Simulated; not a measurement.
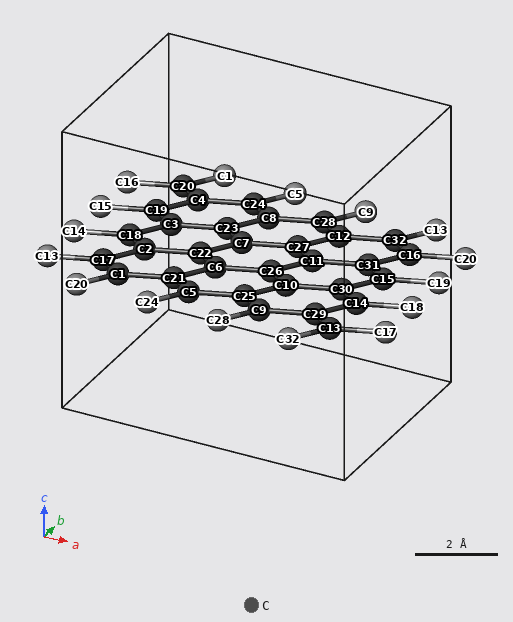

Figure 1. The structure as given in the input (ball-and-stick view of the cell of the calculation, with the vacuum cut short, seen slightly off an axis; neighbours outside the cell are drawn fainter; atoms are numbered from 1 in the order of the input). Near neighbours in the crystal (not all of them lie inside the picture): C has 3 C at 1.42 Å.

**C: single-point calculation**

- system: C (slab, 32 atoms in the cell)
- method: DFT PBE+D3(BJ), scalar-relativistic, plane waves, PAW, no spin polarisation

The structure derives from an entry of the Crystallography Open Database. It belongs to a series of runs on one base structure; here: the slab alone at its places under the adsorbate. Figures and captions count atoms from 1; the log counts them from 0 in places.

## Input file
```yaml
crystal:
  lattice:
    - [9.8626906488, 1.16e-08, 0.0]
    - [-4.9313453344, 8.5413406457, 0.0]
    - [0.0, 0.0, 21.9800416924]
  atoms:
    - { symbol: C, position: [0.1666400525, 0.0833200262, 0.4486499502] }
    - { symbol: C, position: [0.16664932, 0.33329864, 0.4488616413] }
    - { symbol: C, position: [0.1666629546, 0.5833314773, 0.449019144] }
    - { symbol: C, position: [0.16664932, 0.83335068, 0.4488616413] }
    - { symbol: C, position: [0.4166559025, 0.0833308495, 0.4489609253] }
    - { symbol: C, position: [0.4166559025, 0.3333250529, 0.4489609253] }
    - { symbol: C, position: [0.4166685227, 0.5833314773, 0.449019144] }
    - { symbol: C, position: [0.4166685227, 0.8333370454, 0.449019144] }
    - { symbol: C, position: [0.6666749471, 0.0833308495, 0.4489609253] }
    - { symbol: C, position: [0.6666666667, 0.3333333333, 0.4490303438] }
    - { symbol: C, position: [0.6666749471, 0.5833440975, 0.4489609253] }
    - { symbol: C, position: [0.66670136, 0.83335068, 0.4488616413] }
    - { symbol: C, position: [0.9166799738, 0.0833200262, 0.4486499502] }
    - { symbol: C, position: [0.9166691505, 0.3333250529, 0.4489609253] }
    - { symbol: C, position: [0.9166691505, 0.5833440975, 0.4489609253] }
    - { symbol: C, position: [0.9166799738, 0.8333599475, 0.4486499502] }
    - { symbol: C, position: [0.0833200262, 0.1666400525, 0.4486499502] }
    - { symbol: C, position: [0.0833308495, 0.4166559025, 0.4489609253] }
    - { symbol: C, position: [0.0833308495, 0.6666749471, 0.4489609253] }
    - { symbol: C, position: [0.0833200262, 0.9166799738, 0.4486499502] }
    - { symbol: C, position: [0.33329864, 0.16664932, 0.4488616413] }
    - { symbol: C, position: [0.3333250529, 0.4166559025, 0.4489609253] }
    - { symbol: C, position: [0.3333333333, 0.6666666667, 0.4490303438] }
    - { symbol: C, position: [0.3333250529, 0.9166691505, 0.4489609253] }
    - { symbol: C, position: [0.5833314773, 0.1666629546, 0.449019144] }
    - { symbol: C, position: [0.5833314773, 0.4166685227, 0.449019144] }
    - { symbol: C, position: [0.5833440975, 0.6666749471, 0.4489609253] }
    - { symbol: C, position: [0.5833440975, 0.9166691505, 0.4489609253] }
    - { symbol: C, position: [0.83335068, 0.16664932, 0.4488616413] }
    - { symbol: C, position: [0.8333370454, 0.4166685227, 0.449019144] }
    - { symbol: C, position: [0.83335068, 0.66670136, 0.4488616413] }
    - { symbol: C, position: [0.8333599475, 0.9166799738, 0.4486499502] }
basis:
  ecutwfc: 600.0
  fft_grid_basis: typed
kpoints:
  mp_grid: { grid: [3, 3, 1] }
hamiltonian:
  xc: pbe
  dispersion: d3bj
  pseudopotentials: { kind: paw }
scf:
  occupations: { method: gaussian, width: 0.05 }
output:
  forces: true
  eigenvalues: true
  write_density: true
  volumetric_format: npy
efield:
  axis: 3
  dipole_correction: true
  ramp_width: 0.04
```

Run as:
```bash
dft run input.yaml --threads 4 --pin off --max-ram 8847MiB --backend cpu --events-out ev --progress --plain --runs-dir out
```

## The program's output
```
Engine: dft, aarch64-unknown-linux-gnu
Pseudopotentials: kind: paw
Pseudopotential: C, paw, valence charge 4, recommended cutoff 420 eV (normal), C.paw
Functional definition: PBE
  parameter kappa = 0.804
  parameter beta = 0.06672455060314922
  exchange = pbe_x(kappa = kappa, mu = beta*pi^2/3)
  correlation = pbe_c(beta = beta)
Crystal: 32 atoms, lattice volume = 1851.612 Å³
Basis set: ecut = 600 eV, 61731 PW (Γ), exchange–correlation on 160×160×360 points (8 copies of the dense FFT grid, shifted against one another)
Bands: 96, of which v1, the nominal top of the filled ones, is band 64 counted from 1 (63 counted from 0)
Symmetry: 12 space group operations
Space group: P6mm (ITA 183), of the structure as read, at distance tolerance 1.2e-4 Å
k-points: 3 of 9
Non-local potential: C, projectors of the file, l = 0: 2, l = 1: 2, l = 2: 1
PAW form: soft (Blöchl's): semilocal exchange-correlation on the pseudo side does not see the compensation charge
PAW one-centre angular grid: C, 110 points (default); XC on 64 Gauss nodes
Initial density: superposition of atomic densities (neutral atoms: chi_scale 0, normalization atom), corrected by the library's trained network
Initial wavefunctions: pseudopotential atomic-orbital guess
Functional: x = pbe(κ = 0.804, μ = 0.2195149727645171), c = pbe(β = 0.06672455060314922)
SCF iter   1: F=—  HF=-8033.001574 eV  |F-HF|=—  |Δ(HF+E_count)|=         —  Δρ=1.73e-3  dr2=4.68e-2  ethr=1.77e-3  p=-0.000 e·Å  D=-1.28e-6 V/Å  ΔV_dip=0.00 eV  dr2_dipole=2.23e-9  V_vac-E_F(+/−)=4.35/4.35 eV  ⟨swp⟩=15.7  Hψ=2247  notcnv=0  defer=43
efield: sawtooth ramp at fractional position 0.9288 (placed from the atoms, in the widest stretch of the axis that holds none; the zero of the levels goes with the place), width 0.0400; the density the first Hamiltonian is built on has a dipole p = -0.000 e·Å; the dipole correction subtracts the counter field D = -1.28e-6 V/Å, which shifts the + side's vacuum level by +0.00 eV against the − side's; the planar-averaged density in the ramp window peaks in size at 2.8e-6 e/Å³
preconditioner: auto → LDOS  [metal: Δε(μ)=0.000 eV  Ē_g=13.845 eV  σ=0.050 eV  W_gap=0.00  n_scr=174 (ndim 8)  ℏωp=9.8 eV  f_vac=0.801  D(μ)=10.03/eV (n_scr^D=36)  β→1.0]
SCF iter   2: F=—  HF=-8032.994477 eV  |F-HF|=—  |Δ(HF+E_count)|=   7.10e-3  Δρ=3.61e-4  dr2=9.04e-4  ethr=3.66e-5  p=0.000 e·Å  D=1.40e-5 V/Å  ΔV_dip=-0.00 eV  dr2_dipole=6.64e-9  V_vac-E_F(+/−)=4.25/4.25 eV  ⟨swp⟩=2.0  Hψ=551  notcnv=0  defer=70
SCF iter   3: F=—  HF=-8032.996578 eV  |F-HF|=—  |Δ(HF+E_count)|=   2.10e-3  Δρ=6.44e-5  dr2=1.11e-4  ethr=7.06e-7  p=0.000 e·Å  D=1.10e-5 V/Å  ΔV_dip=-0.00 eV  dr2_dipole=9.06e-9  V_vac-E_F(+/−)=4.25/4.25 eV  ⟨swp⟩=2.0  Hψ=411  notcnv=0  defer=70
SCF iter   4: F=—  HF=-8032.996552 eV  |F-HF|=—  |Δ(HF+E_count)|=   2.63e-5  Δρ=1.85e-5  dr2=6.85e-6  ethr=8.66e-8  p=0.000 e·Å  D=2.46e-6 V/Å  ΔV_dip=-0.00 eV  dr2_dipole=9.04e-11  V_vac-E_F(+/−)=4.25/4.25 eV  ⟨swp⟩=2.3  Hψ=398  notcnv=0  defer=70
SCF iter   5: F=—  HF=-8032.996943 eV  |F-HF|=—  |Δ(HF+E_count)|=   3.92e-4  Δρ=4.31e-6  dr2=3.33e-7  ethr=5.35e-9  p=0.000 e·Å  D=2.87e-6 V/Å  ΔV_dip=-0.00 eV  dr2_dipole=6.38e-10  V_vac-E_F(+/−)=4.24/4.24 eV  ⟨swp⟩=2.0  Hψ=410  notcnv=0  defer=70
iter 6 met the thresholds in force, and the SCF goes on: an eigenvalue changes by 11.53 meV, over its tolerance of 10.00 meV (output.eigenvalues, Limitations)
SCF iter   6: F=-8032.996947 eV  HF=-8032.996947 eV  |F-HF|=2.82e-7  |Δ(HF+E_count)|=   3.20e-6  Δρ=8.85e-7  dr2=6.67e-9  ethr=7.81e-11  p=0.000 e·Å  D=8.12e-7 V/Å  ΔV_dip=-0.00 eV  dr2_dipole=1.85e-11  V_vac-E_F(+/−)=4.24/4.24 eV  ⟨swp⟩=29.0  Hψ=2536  notcnv=0
SCF iter   7: F=-8032.996947 eV  HF=-8032.996947 eV  |F-HF|=1.96e-8  |Δ(HF+E_count)|=   2.64e-7  Δρ=1.57e-7  dr2=8.11e-10  ethr=5.21e-12  p=0.000 e·Å  D=3.06e-8 V/Å  ΔV_dip=-0.00 eV  dr2_dipole=2.55e-14  V_vac-E_F(+/−)=4.24/4.24 eV  ⟨swp⟩=8.7  Hψ=1201  notcnv=0
SCF 1 converged in 7 iterations: F = -8032.996947 eV  dr2 = 8.11e-10
  greatest PAW one-centre occupation: 0.672 electrons in one spin orbital (limit 2), on the C atom at site 31 (counted from 0), in its partial waves of l = 0
SCF converged after 7 iterations
an eigenvalue changed by more than its tolerance at an iteration that met the thresholds in force, so the SCF went on 1 time: the last check found none over its tolerance
Free energy (F): -8032.996947 eV
Harris-Foulkes:  -8032.996947 eV  (|F-HF|=1.96e-8)
Internal energy: -8032.984409 eV  (E = F + TS)
E sigma→0 (E₀):  -8032.990678 eV
Entropy (-TS):   -0.012538 eV (-0.392 meV/atom)
Fermi energy:    -2.525328 eV
Dipole field:    D = -0.000000 V/Å  (p = -0.000000 e·Å, saw-weighted, corrected)
Work function:   Φ+ = 4.2435 eV   Φ− = 4.2435 eV
Levels:          The Fermi level and band energies are counted from a zero that moves with the ramp; work functions are not
--- Per-component energies (eV) ---
  E_band       = -1494.436021
  E_kinetic    = 2905.890809
  E_local      = -58288.751812  (includes V_loc(G=0)·N_el)
  E_nonlocal   = 874.590503
  E_hartree    = 27565.789469
  E_xc         = -1534.621214
  E_vxc        = -1899.713021  (∫ρ·V_xc dr)
  E_paw        = -3179.294001  (= ΣΔE_a)
  E_vpaw       = -218.029918  (= ΣTr[D̂ρ^β])
  E_aug_tail   = 0.000043  (compensation charges beyond the density's cutoff)
  E_efield     = 0.000000  (sawtooth field / dipole correction)
  E_vefield    = 0.000000  (∫n·V_field dr)
  E_ewald      = 23626.247093
  E_disp       = -2.835300  (pairwise vdW)
  E_smearing   = -0.012538  (= −TS)
  E_closure    = -0.000000  (closes the sum)
  Σ components = -8032.996947   (vs F -8032.996947, Δ=0.00e0)
--- Forces (eV/Å), atoms counted from 1 ---
  atom   1  C      0.00698703     0.00403396     0.00761425
  atom   2  C     -0.00000000     0.00993147    -0.00200724
  atom   3  C      0.00070111     0.00040479    -0.00112997
  atom   4  C      0.00860090    -0.00496573    -0.00200724
  atom   5  C      0.00018723     0.00123437    -0.00208346
  atom   6  C      0.00116261    -0.00045504    -0.00208346
  atom   7  C     -0.00070111     0.00040479    -0.00112997
  atom   8  C      0.00000000    -0.00080958    -0.00112997
  atom   9  C     -0.00018723     0.00123437    -0.00208346
  atom  10  C     -0.00000000     0.00000000    -0.00095270
  atom  11  C      0.00097538    -0.00077933    -0.00208346
  atom  12  C     -0.00860090    -0.00496573    -0.00200724
  atom  13  C     -0.00698703     0.00403396     0.00761425
  atom  14  C     -0.00116261    -0.00045504    -0.00208346
  atom  15  C     -0.00097538    -0.00077933    -0.00208346
  atom  16  C      0.00000000    -0.00806792     0.00761425
  atom  17  C     -0.00000000     0.00806792     0.00761425
  atom  18  C      0.00097538     0.00077933    -0.00208346
  atom  19  C      0.00116261     0.00045504    -0.00208346
  atom  20  C      0.00698703    -0.00403396     0.00761425
  atom  21  C      0.00860090     0.00496573    -0.00200724
  atom  22  C     -0.00097538     0.00077933    -0.00208346
  atom  23  C      0.00000000    -0.00000000    -0.00095270
  atom  24  C      0.00018723    -0.00123437    -0.00208346
  atom  25  C     -0.00000000     0.00080958    -0.00112997
  atom  26  C      0.00070111    -0.00040479    -0.00112997
  atom  27  C     -0.00116261     0.00045504    -0.00208346
  atom  28  C     -0.00018723    -0.00123437    -0.00208346
  atom  29  C     -0.00860090     0.00496573    -0.00200724
  atom  30  C     -0.00070111    -0.00040479    -0.00112997
  atom  31  C      0.00000000    -0.00993147    -0.00200724
  atom  32  C     -0.00698703    -0.00403396     0.00761425
  max |Σ_I F_I| component: 4.47e-5 eV/Å
--- Band table (eV) ---
  k-point 0: bands = ["-22.0499", "-20.5877", "-20.5862", "-20.5862", "-20.5853", "-20.5853", "-20.5849", "-17.7701", "-17.7695", "-17.7695", "-17.7694", "-17.7689", "-17.7689", "-16.8090", "-16.8090", "-16.8083", "-15.7742", "-15.7738", "-15.7738", "-13.0672", "-13.0672", "-13.0666", "-13.0666", "-13.0656", "-13.0648", "-11.4949", "-11.4949", "-11.4931", "-11.4931", "-11.4928", "-11.4928", "-10.1486", "-9.9632", "-9.9632", "-9.9632", "-9.9632", "-9.9627", "-9.9627", "-8.9606", "-8.9600", "-8.9600", "-8.4203", "-8.4190", "-8.4190", "-8.4183", "-8.4183", "-8.4181", "-7.5882", "-7.5882", "-7.5879", "-7.5879", "-7.5875", "-7.5873", "-5.5740", "-5.5740", "-5.2644", "-5.2642", "-5.2642", "-5.2642", "-5.2637", "-5.2637", "-4.8873", "-4.8873", "-4.8868", "-0.8444", "-0.8439", "-0.8439", "0.2894", "0.2894", "0.2896", "0.2896", "0.2899", "0.2903", "0.7353", "1.5204", "1.8618", "2.5740", "2.7370", "2.7372", "2.7372", "2.7373", "2.7373", "2.7374", "2.9547", "3.5329", "3.5330", "3.5330", "3.5330", "3.5330", "3.5330", "3.9188", "3.9188", "3.9189", "3.9189", "3.9189", "3.9189"]
  k-point 1: bands = ["-21.8861", "-21.3961", "-20.9093", "-20.9089", "-19.9448", "-19.9444", "-19.4675", "-18.9974", "-18.9970", "-18.0719", "-17.6218", "-17.6216", "-17.2055", "-17.2052", "-16.3478", "-16.3474", "-15.1094", "-15.1093", "-14.4876", "-14.4870", "-14.2679", "-13.9408", "-13.9408", "-12.2019", "-12.2018", "-12.1672", "-12.0301", "-12.0299", "-11.0444", "-11.0442", "-10.5876", "-10.5874", "-10.0106", "-10.0102", "-9.9525", "-9.4440", "-9.4437", "-9.3694", "-8.9706", "-8.9704", "-8.7974", "-8.7950", "-8.7946", "-8.4783", "-8.4779", "-8.3231", "-7.8637", "-7.6794", "-7.6791", "-7.5903", "-7.5898", "-7.1513", "-6.7063", "-6.6058", "-6.6054", "-6.2250", "-5.9127", "-5.7301", "-5.1805", "-5.1802", "-4.9935", "-4.9932", "-3.8801", "-3.8800", "-1.2283", "-1.2281", "-0.5693", "-0.5690", "-0.0066", "-0.0064", "0.2510", "0.9580", "1.6260", "1.7462", "1.9019", "1.9020", "2.0904", "2.2941", "2.2941", "2.3814", "2.4221", "2.7762", "2.8008", "3.0956", "3.0957", "3.1812", "3.3905", "3.3907", "3.4620", "3.4620", "3.4806", "3.6252", "3.6252", "3.8606", "4.1586", "4.1587"]
  k-point 2: bands = ["-21.5604", "-21.5585", "-21.5585", "-20.1051", "-20.1046", "-20.1046", "-18.6854", "-18.6851", "-18.6851", "-18.6842", "-18.6842", "-18.6834", "-16.3883", "-16.3883", "-16.3870", "-15.3759", "-15.3749", "-15.3749", "-15.1309", "-15.1309", "-13.1684", "-13.1681", "-13.1681", "-13.1673", "-13.1673", "-13.1670", "-13.0967", "-10.7735", "-10.7724", "-10.7724", "-10.3024", "-10.3024", "-10.3017", "-9.5638", "-9.5623", "-9.5623", "-9.1160", "-9.1151", "-9.1151", "-9.1137", "-9.1137", "-9.1135", "-8.9530", "-8.9526", "-8.9526", "-7.8582", "-7.8578", "-7.8578", "-7.2599", "-7.2596", "-7.2596", "-6.5910", "-6.5910", "-6.5901", "-6.3012", "-6.3011", "-6.3011", "-6.3005", "-6.3005", "-6.2999", "-4.2895", "-4.2895", "-4.2887", "-2.5253", "-2.5253", "-1.0728", "-1.0719", "-1.0719", "1.1949", "1.1953", "1.1953", "1.1957", "1.1958", "1.1958", "1.4034", "1.4037", "1.4037", "2.1971", "2.1971", "2.1971", "2.5476", "2.5476", "2.5477", "3.2543", "3.2543", "3.2543", "3.4055", "3.4055", "3.4055", "3.6344", "3.6344", "3.6344", "3.8456", "3.8456", "3.8462", "4.2130"]
```

## Summary

```json
{"quantity": "outcome", "value": "converged"}
{"quantity": "electrons treated", "value": "128"}
{"quantity": "free energy", "value": "−8032.9969 eV"}
{"quantity": "work function, top face", "value": "4.24 eV"}
{"quantity": "work function, bottom face", "value": "4.24 eV"}
{"quantity": "Fermi energy", "value": "−2.525 eV"}
{"quantity": "gap on the k-point mesh", "value": "none (metallic)"}
{"quantity": "work function (upper face)", "value": "4.24 eV"}
{"quantity": "largest force (length of the vector)", "value": "0.011 eV/Å"}
{"quantity": "hardware", "value": "4 threads of Arm Neoverse N1, 98 GiB of memory available, shared host"}
{"quantity": "wall time", "value": "47 s (CPU time 3.1 min)"}
{"quantity": "peak memory", "value": "4.1 GiB"}
```
